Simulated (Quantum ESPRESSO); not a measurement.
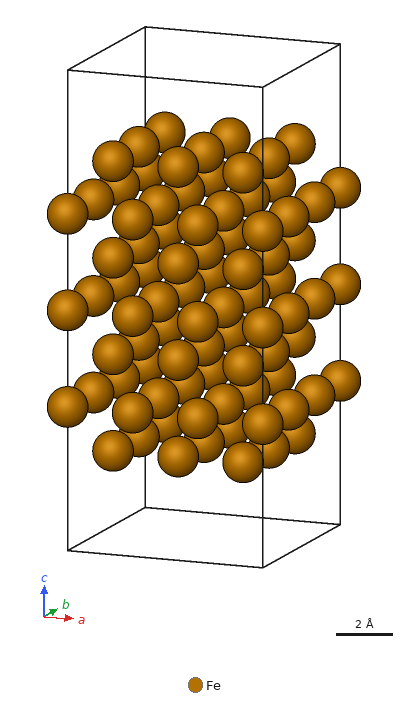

*The structure (spheres-only view of the 3 × 3 repeat of the cell, with the vacuum cut short, seen slightly off an axis).*

# Workfunction calculation, with input and output: Fe (part 1 of 4)

Fe (slab, 7 atoms in the cell), computed with Kohn-Sham DFT of a periodic cell, PBE, PseudoDojo 0.4.1 SR PBE standard, spin-polarised (Quantum ESPRESSO 7.5).

The structure derives from an entry of the Crystallography Open Database.

### The input
```
&CONTROL
  calculation = 'scf'
  prefix = 'pwscf'
  outdir = './tmp'
  pseudo_dir = './pseudo'
  tprnfor = .true.
  disk_io = 'low'
/
&SYSTEM
  ibrav = 0
  celldm(1) = 8
  nat = 7
  ntyp = 1
  ecutwfc = 90
  nbnd = 75
  occupations = 'smearing'
  smearing = 'fd'
  degauss = 0.00367493
  nspin = 2
  starting_magnetization(1) = 0.1875
/
&ELECTRONS
  conv_thr = 7d-09
  electron_maxstep = 150
  mixing_beta = 0.3
  mixing_mode = 'local-TF'
/
ATOMIC_SPECIES
Fe    55.8450 Fe.upf
CELL_PARAMETERS alat
  0.5911183548392   0.0000000000000   0.0000000000000
  0.0000000000000   0.5911183548392   0.0000000000000
  0.0000000000000   0.0000000000000   6.0511392668173
ATOMIC_POSITIONS crystal
Fe     0.5000000000    0.5000000000    0.2927743295
Fe     0.0000000000    0.0000000000    0.3618495530
Fe     0.5000000000    0.5000000000    0.4309247765
Fe     0.0000000000    0.0000000000    0.5000000000
Fe     0.5000000000    0.5000000000    0.5690752235
Fe     0.0000000000    0.0000000000    0.6381504470
Fe     0.5000000000    0.5000000000    0.7072256705
K_POINTS automatic
11 11 1 0 0 0
```

### File pp_density.in
```
&INPUTPP
  prefix = 'pwscf'
  outdir = './tmp'
  filplot = 'density.dat'
  plot_num = 0
/
&PLOT
  nfile = 1
  filepp(1) = 'density.dat'
  iflag = 3
  output_format = 6
  fileout = 'density.cube'
/
```

### File pp_potential.in
```
&INPUTPP
  prefix = 'pwscf'
  outdir = './tmp'
  filplot = 'potential.dat'
  plot_num = 11
/
&PLOT
  nfile = 1
  filepp(1) = 'potential.dat'
  iflag = 3
  output_format = 6
  fileout = 'potential.cube'
/
```

### File pp_spin.in
```
&INPUTPP
  prefix = 'pwscf'
  outdir = './tmp'
  filplot = 'spin.dat'
  plot_num = 6
/
&PLOT
  nfile = 1
  filepp(1) = 'spin.dat'
  iflag = 3
  output_format = 6
  fileout = 'spin.cube'
/
```

### File pp_elf.in
```
&INPUTPP
  prefix = 'pwscf'
  outdir = './tmp'
  filplot = 'elf.dat'
  plot_num = 8
/
&PLOT
  nfile = 1
  filepp(1) = 'elf.dat'
  iflag = 3
  output_format = 6
  fileout = 'elf.cube'
/
```

Machine: 2 threads of Arm Neoverse V1, 24 GiB of memory available, shared host.

Launched with:
```bash
OMP_NUM_THREADS=1 mpirun -n 2 pw.x -nk 2 -in pw.in > pw.out
OMP_NUM_THREADS=1 mpirun -n 1 pp.x -in pp_density.in > pp_density.out
OMP_NUM_THREADS=1 mpirun -n 1 pp.x -in pp_potential.in > pp_potential.out
OMP_NUM_THREADS=1 mpirun -n 1 pp.x -in pp_spin.in > pp_spin.out
OMP_NUM_THREADS=1 mpirun -n 1 pp.x -in pp_elf.in > pp_elf.out
```

### What the program printed
```
This program is part of the open-source Quantum ESPRESSO suite
     for quantum simulation of materials; please cite
         "P. Giannozzi et al., J. Phys.:Condens. Matter 21 395502 (2009);
         "P. Giannozzi et al., J. Phys.:Condens. Matter 29 465901 (2017);
         "P. Giannozzi et al., J. Chem. Phys. 152 154105 (2020);
          URL
     in publications or presentations arising from this work. More details at

     Message from routine setup:
     using ibrav=0 with symmetry is DISCOURAGED, use correct ibrav instead

     K-points division:     npool     =       2
     Subspace diagonalization in iterative solution of the eigenvalue problem:
     a serial algorithm will be used

     G-vector sticks info
     --------------------
     sticks:   dense  smooth     PW     G-vecs:    dense   smooth      PW
     Sum         641     641    185               124829   124829   20167

     Using Slab Decomposition

     bravais-lattice index     =            0
     lattice parameter (alat)  =       8.0000  a.u.
     unit-cell volume          =    1082.5700 (a.u.)^3
     number of atoms/cell      =            7
     number of atomic types    =            1
     number of electrons       =       112.00
     number of Kohn-Sham states=           75
     kinetic-energy cutoff     =      90.0000  Ry
     charge density cutoff     =     360.0000  Ry
     scf convergence threshold =      7.0E-09
     mixing beta               =       0.3000
     number of iterations used =            8  local-TF  mixing
     Exchange-correlation= PBE
                           (   1   4   3   4   0   0   0)

     celldm(1)=   8.000000  celldm(2)=   0.000000  celldm(3)=   0.000000
     celldm(4)=   0.000000  celldm(5)=   0.000000  celldm(6)=   0.000000

     crystal axes: (cart. coord. in units of alat)
               a(1) = (   0.591118   0.000000   0.000000 )
               a(2) = (   0.000000   0.591118   0.000000 )
               a(3) = (   0.000000   0.000000   6.051139 )

     reciprocal axes: (cart. coord. in units 2 pi/alat)
               b(1) = (  1.691709  0.000000  0.000000 )
               b(2) = (  0.000000  1.691709  0.000000 )
               b(3) = (  0.000000  0.000000  0.165258 )

     PseudoPot. # 1 for Fe read from file:
     Fe.upf
     Pseudo is Norm-conserving + core correction, Zval = 16.0
     Generated using ONCVPSP code by D. R. Hamann
     Using radial grid of 1426 points,  6 beta functions with:
                l(1) =   0
                l(2) =   0
                l(3) =   1
                l(4) =   1
                l(5) =   2
                l(6) =   2

     atomic species   valence    mass     pseudopotential
     Fe               16.00    55.84500     Fe( 1.00)

     Starting magnetic structure
     atomic species   magnetization
     Fe              0.188

     16 Sym. Ops., with inversion, found

   Cartesian axes

     site n.     atom                  positions (alat units)
         1        Fe     tau(   1) = (   0.2955592   0.2955592   1.7716182  )
         2        Fe     tau(   2) = (   0.0000000   0.0000000   2.1896020  )
         3        Fe     tau(   3) = (   0.2955592   0.2955592   2.6075858  )
         4        Fe     tau(   4) = (   0.0000000   0.0000000   3.0255696  )
         5        Fe     tau(   5) = (   0.2955592   0.2955592   3.4435534  )
         6        Fe     tau(   6) = (   0.0000000   0.0000000   3.8615372  )
         7        Fe     tau(   7) = (   0.2955592   0.2955592   4.2795210  )

     number of k points=    21  Fermi-Dirac smearing, width (Ry)=  0.0037
                       cart. coord. in units 2pi/alat
        k(    1) = (   0.0000000   0.0000000   0.0000000), wk =   0.0082645
        k(    2) = (   0.0000000   0.1537917   0.0000000), wk =   0.0330579
        k(    3) = (   0.0000000   0.3075834   0.0000000), wk =   0.0330579
        k(    4) = (   0.0000000   0.4613751   0.0000000), wk =   0.0330579
        k(    5) = (   0.0000000   0.6151668   0.0000000), wk =   0.0330579
        k(    6) = (   0.0000000   0.7689585   0.0000000), wk =   0.0330579
        k(    7) = (   0.1537917   0.1537917   0.0000000), wk =   0.0330579
        k(    8) = (   0.1537917   0.3075834   0.0000000), wk =   0.0661157
        k(    9) = (   0.1537917   0.4613751   0.0000000), wk =   0.0661157
        k(   10) = (   0.1537917   0.6151668   0.0000000), wk =   0.0661157
        k(   11) = (   0.1537917   0.7689585   0.0000000), wk =   0.0661157
        k(   12) = (   0.3075834   0.3075834   0.0000000), wk =   0.0330579
        k(   13) = (   0.3075834   0.4613751   0.0000000), wk =   0.0661157
        k(   14) = (   0.3075834   0.6151668   0.0000000), wk =   0.0661157
        k(   15) = (   0.3075834   0.7689585   0.0000000), wk =   0.0661157
        k(   16) = (   0.4613751   0.4613751   0.0000000), wk =   0.0330579
        k(   17) = (   0.4613751   0.6151668   0.0000000), wk =   0.0661157
        k(   18) = (   0.4613751   0.7689585   0.0000000), wk =   0.0661157
        k(   19) = (   0.6151668   0.6151668   0.0000000), wk =   0.0330579
        k(   20) = (   0.6151668   0.7689585   0.0000000), wk =   0.0661157
        k(   21) = (   0.7689585   0.7689585   0.0000000), wk =   0.0330579

     Dense  grid:   124829 G-vectors     FFT dimensions: (  30,  30, 300)

     Generating pointlists ...
     new r_m :   0.2438 (alat units)  1.9507 (a.u.) for type    1

     Initial potential from superposition of free atoms

     starting charge     111.9973, renormalised to     112.0000

     negative rho (up, down):  3.843E-05 2.629E-05
     Starting wfcs are   70 randomized atomic wfcs +    5 random wfcs

     Self-consistent Calculation

     iteration #  1     ecut=    90.00 Ry     beta= 0.30
     Davidson diagonalization with overlap
     ethr =  1.00E-02,  avg # of iterations =  4.3

     total energy              =   -1754.49034509 Ry
     estimated scf accuracy    <       9.05495463 Ry

     total magnetization       =    18.05 Bohr mag/cell
     absolute magnetization    =    18.19 Bohr mag/cell

     iteration #  2     ecut=    90.00 Ry     beta= 0.30
     Davidson diagonalization with overlap
     ethr =  8.08E-03,  avg # of iterations =  1.0

     total energy              =   -1754.56883805 Ry
     estimated scf accuracy    <       0.70998403 Ry

     total magnetization       =    17.97 Bohr mag/cell
     absolute magnetization    =    18.16 Bohr mag/cell

     iteration #  3     ecut=    90.00 Ry     beta= 0.30
     Davidson diagonalization with overlap
     ethr =  6.34E-04,  avg # of iterations =  2.5

     total energy              =   -1754.47976599 Ry
     estimated scf accuracy    <       1.52212574 Ry

     total magnetization       =    18.22 Bohr mag/cell
     absolute magnetization    =    18.54 Bohr mag/cell

     iteration #  4     ecut=    90.00 Ry     beta= 0.30
     Davidson diagonalization with overlap
     ethr =  6.34E-04,  avg # of iterations =  3.7

     total energy              =   -1754.54946579 Ry
     estimated scf accuracy    <       0.06409265 Ry

     total magnetization       =    18.14 Bohr mag/cell
     absolute magnetization    =    18.89 Bohr mag/cell

     iteration #  5     ecut=    90.00 Ry     beta= 0.30
     Davidson diagonalization with overlap
     ethr =  5.72E-05,  avg # of iterations =  4.1

     total energy              =   -1754.55133143 Ry
     estimated scf accuracy    <       0.05667550 Ry

     total magnetization       =    18.26 Bohr mag/cell
     absolute magnetization    =    18.92 Bohr mag/cell

     iteration #  6     ecut=    90.00 Ry     beta= 0.30
     Davidson diagonalization with overlap
     ethr =  5.06E-05,  avg # of iterations =  1.5

     total energy              =   -1754.54338533 Ry
     estimated scf accuracy    <       0.04226037 Ry

     total magnetization       =    18.33 Bohr mag/cell
     absolute magnetization    =    19.00 Bohr mag/cell

     iteration #  7     ecut=    90.00 Ry     beta= 0.30
     Davidson diagonalization with overlap
     ethr =  3.77E-05,  avg # of iterations =  5.4

     total energy              =   -1754.54526016 Ry
     estimated scf accuracy    <       0.01427051 Ry

     total magnetization       =    18.43 Bohr mag/cell
     absolute magnetization    =    19.21 Bohr mag/cell

     iteration #  8     ecut=    90.00 Ry     beta= 0.30
     Davidson diagonalization with overlap
     ethr =  1.27E-05,  avg # of iterations =  2.9

     total energy              =   -1754.54359752 Ry
     estimated scf accuracy    <       0.01238893 Ry

     total magnetization       =    18.43 Bohr mag/cell
     absolute magnetization    =    19.22 Bohr mag/cell

     iteration #  9     ecut=    90.00 Ry     beta= 0.30
     Davidson diagonalization with overlap
     ethr =  1.11E-05,  avg # of iterations =  4.1

     negative rho (up, down):  0.000E+00 1.893E-05

     total energy              =   -1754.54136453 Ry
     estimated scf accuracy    <       0.02474366 Ry

     total magnetization       =    18.42 Bohr mag/cell
     absolute magnetization    =    19.18 Bohr mag/cell

     iteration # 10     ecut=    90.00 Ry     beta= 0.30
     Davidson diagonalization with overlap
     ethr =  1.11E-05,  avg # of iterations =  5.3

     negative rho (up, down):  3.604E-03 3.218E-03

     total energy              =   -1754.54119395 Ry
     estimated scf accuracy    <       0.00541933 Ry

     total magnetization       =    18.45 Bohr mag/cell
     absolute magnetization    =    19.26 Bohr mag/cell

     iteration # 11     ecut=    90.00 Ry     beta= 0.30
     Davidson diagonalization with overlap
     ethr =  4.84E-06,  avg # of iterations =  4.4

     negative rho (up, down):  6.950E-03 6.200E-03

     total energy              =   -1754.54150351 Ry
     estimated scf accuracy    <       0.00271314 Ry

     total magnetization       =    18.40 Bohr mag/cell
     absolute magnetization    =    19.13 Bohr mag/cell

     iteration # 12     ecut=    90.00 Ry     beta= 0.30
     Davidson diagonalization with overlap
     ethr =  2.42E-06,  avg # of iterations =  7.2

     negative rho (up, down):  3.300E-03 2.793E-03

     total energy              =   -1754.54112310 Ry
     estimated scf accuracy    <       0.00288122 Ry

     total magnetization       =    18.44 Bohr mag/cell
     absolute magnetization    =    19.21 Bohr mag/cell

     iteration # 13     ecut=    90.00 Ry     beta= 0.30
     Davidson diagonalization with overlap
     ethr =  2.42E-06,  avg # of iterations =  6.3

     negative rho (up, down):  3.902E-03 3.344E-03

     total energy              =   -1754.54144591 Ry
     estimated scf accuracy    <       0.00078453 Ry

     total magnetization       =    18.41 Bohr mag/cell
     absolute magnetization    =    19.15 Bohr mag/cell

     iteration # 14     ecut=    90.00 Ry     beta= 0.30
     Davidson diagonalization with overlap
     ethr =  7.00E-07,  avg # of iterations =  5.8

     negative rho (up, down):  9.364E-04 7.909E-04

     total energy              =   -1754.54149279 Ry
     estimated scf accuracy    <       0.00034092 Ry

     total magnetization       =    18.43 Bohr mag/cell
     absolute magnetization    =    19.18 Bohr mag/cell

     iteration # 15     ecut=    90.00 Ry     beta= 0.30
     Davidson diagonalization with overlap
     ethr =  3.04E-07,  avg # of iterations =  6.1

     negative rho (up, down):  7.025E-04 5.862E-04

     total energy              =   -1754.54151293 Ry
     estimated scf accuracy    <       0.00001356 Ry

     total magnetization       =    18.42 Bohr mag/cell
     absolute magnetization    =    19.18 Bohr mag/cell

     iteration # 16     ecut=    90.00 Ry     beta= 0.30
     Davidson diagonalization with overlap
     ethr =  1.21E-08,  avg # of iterations =  2.0

     negative rho (up, down):  1.343E-04 9.337E-05

     total energy              =   -1754.54150743 Ry
     estimated scf accuracy    <       0.00000877 Ry

     total magnetization       =    18.42 Bohr mag/cell
     absolute magnetization    =    19.18 Bohr mag/cell

     iteration # 17     ecut=    90.00 Ry     beta= 0.30
     Davidson diagonalization with overlap
     ethr =  7.83E-09,  avg # of iterations =  4.9

     negative rho (up, down):  4.850E-05 2.543E-05

     total energy              =   -1754.54150839 Ry
     estimated scf accuracy    <       0.00000192 Ry

     total magnetization       =    18.42 Bohr mag/cell
     absolute magnetization    =    19.18 Bohr mag/cell

     iteration # 18     ecut=    90.00 Ry     beta= 0.30
     Davidson diagonalization with overlap
     ethr =  1.72E-09,  avg # of iterations =  2.5

     negative rho (up, down):  5.728E-06 4.961E-06

     total energy              =   -1754.54151104 Ry
     estimated scf accuracy    <       0.00000034 Ry

     total magnetization       =    18.42 Bohr mag/cell
     absolute magnetization    =    19.18 Bohr mag/cell

     iteration # 19     ecut=    90.00 Ry     beta= 0.30
     Davidson diagonalization with overlap
     ethr =  3.08E-10,  avg # of iterations =  4.0

     negative rho (up, down):  7.675E-06 6.967E-06

     total energy              =   -1754.54151119 Ry
     estimated scf accuracy    <       0.00000008 Ry

     total magnetization       =    18.42 Bohr mag/cell
     absolute magnetization    =    19.18 Bohr mag/cell

     iteration # 20     ecut=    90.00 Ry     beta= 0.30
     Davidson diagonalization with overlap
     ethr =  6.71E-11,  avg # of iterations =  1.9

     negative rho (up, down):  5.909E-06 5.151E-06

     total energy              =   -1754.54151122 Ry
     estimated scf accuracy    <       0.00000001 Ry

     total magnetization       =    18.42 Bohr mag/cell
     absolute magnetization    =    19.18 Bohr mag/cell

     iteration # 21     ecut=    90.00 Ry     beta= 0.30
     Davidson diagonalization with overlap
     ethr =  1.13E-11,  avg # of iterations =  2.1

     Magnetic moment per site  (integrated on atomic sphere of radius R)
     atom   1 (R=0.244)  charge= 14.4088  magn=  2.8538
     atom   2 (R=0.244)  charge= 14.5453  magn=  2.5803
     atom   3 (R=0.244)  charge= 14.5480  magn=  2.5572
     atom   4 (R=0.244)  charge= 14.5472  magn=  2.5632
     atom   5 (R=0.244)  charge= 14.5480  magn=  2.5572
     atom   6 (R=0.244)  charge= 14.5453  magn=  2.5803
     atom   7 (R=0.244)  charge= 14.4088  magn=  2.8538

     End of self-consistent calculation

 ------ SPIN UP ------------

          k = 0.0000 0.0000 0.0000 ( 15563 PWs)   bands (ev):

   -81.3162 -81.3162 -81.1403 -81.1391 -81.0755 -81.0333 -81.0011 -47.5933
   -47.5929 -47.3795 -47.3221 -47.2961 -47.2961 -47.2961 -47.2961 -47.2254
   -47.1588 -47.1588 -47.1540 -47.1540 -47.1191 -47.0961 -47.0961 -47.0304
   -47.0304 -47.0201 -46.9874 -46.9874  -1.5085  -0.8997   0.0760   1.1445
     1.6973   1.7641   1.8041   2.4279   2.6042   2.9274   3.3465   3.7495
     4.1354   4.4290   4.5455   4.5455   4.6286   4.6862   4.6862   4.7239
     5.0251   5.0251   5.2683   5.3483   5.4672   5.4672   5.5582   5.6214
     5.6547   5.8235   5.9527   5.9527   5.9916   6.1395   6.3199   6.4380
     6.4380   6.4856   6.5022   6.8541   6.8541   7.7860   9.0065  11.3337
    11.7152  12.7829  14.2486

          k = 0.0000 0.1538 0.0000 ( 15513 PWs)   bands (ev):

   -81.3137 -81.3137 -81.1377 -81.1366 -81.0723 -81.0316 -81.0007 -47.5900
   -47.5897 -47.3787 -47.3423 -47.3131 -47.2964 -47.2936 -47.2936 -47.2328
   -47.1816 -47.1668 -47.1563 -47.1523 -47.1354 -47.0940 -47.0936 -47.0543
   -47.0299 -47.0122 -47.0030 -46.9885  -1.2918  -0.6928   0.2667   1.3162
     1.8250   1.9198   1.9428   2.5181   2.6864   2.9979   3.4015   3.7873
     4.1551   4.3996   4.4017   4.5756   4.5882   4.6113   4.6981   4.8793
     4.9383   4.9788   5.0025   5.2956   5.3216   5.5636   5.5791   5.5881
     5.6538   5.6990   5.7869   5.8153   6.0275   6.0796   6.2727   6.2840
     6.2893   6.3492   6.5895   6.8461   7.1836   8.4026   9.6705  11.5390
    11.9416  12.9840  14.4536

          k = 0.0000 0.3076 0.0000 ( 15574 PWs)   bands (ev):
```

The Quantum ESPRESSO run behind this took 15 min on 2 MPI ranks of Arm Neoverse V1. The machine was shared with other jobs, which can slow a run.
